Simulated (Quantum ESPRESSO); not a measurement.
# Pb 6p states at the surface of Pb

A free-standing slab of Pb with (100) faces, 6 atomic layers thick. A PBEsol calculation by Quantum ESPRESSO (a plane-wave cutoff of 544 eV and 16 × 16 × 1 k-points). Curves are smoothed (Gaussian, σ = 0.15 eV).

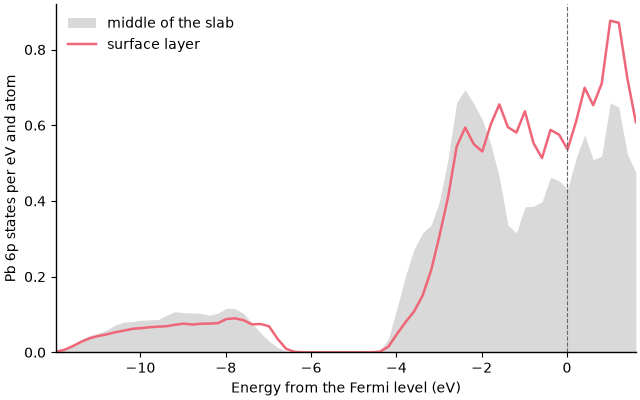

In the range drawn the filled Pb 6p states of a surface atom lie at −2.70 eV on average, those of an atom in the middle of the slab at −3.22 eV. At the Fermi level the surface atom has 0.54 Pb 6p states per eV, the inner one 0.43.

Spin–orbit coupling is left out. It splits the 6p states of Pb by over 1 eV, so the real states there look different. So thin a slab has no true bulk in its middle.

Wall times in the study that this comes from, which may hold more runs than are used here (PBEsol, Pb, 6 atoms, k-mesh 16×16×1, cutoff 544.2 eV), all on 4 MPI ranks of Intel Xeon 6975P-C (Granite Rapids), shared host:

| program | run | wall time |
| --- | --- | --- |
| Quantum ESPRESSO's pw.x | SCF | 2 min |
| Quantum ESPRESSO's projwfc.x | projections | 2.2 s |

Each time is that of one step. Some steps read the files of earlier runs, which need not all be listed here.

[This study's Quantum ESPRESSO runs used version 7.5.]
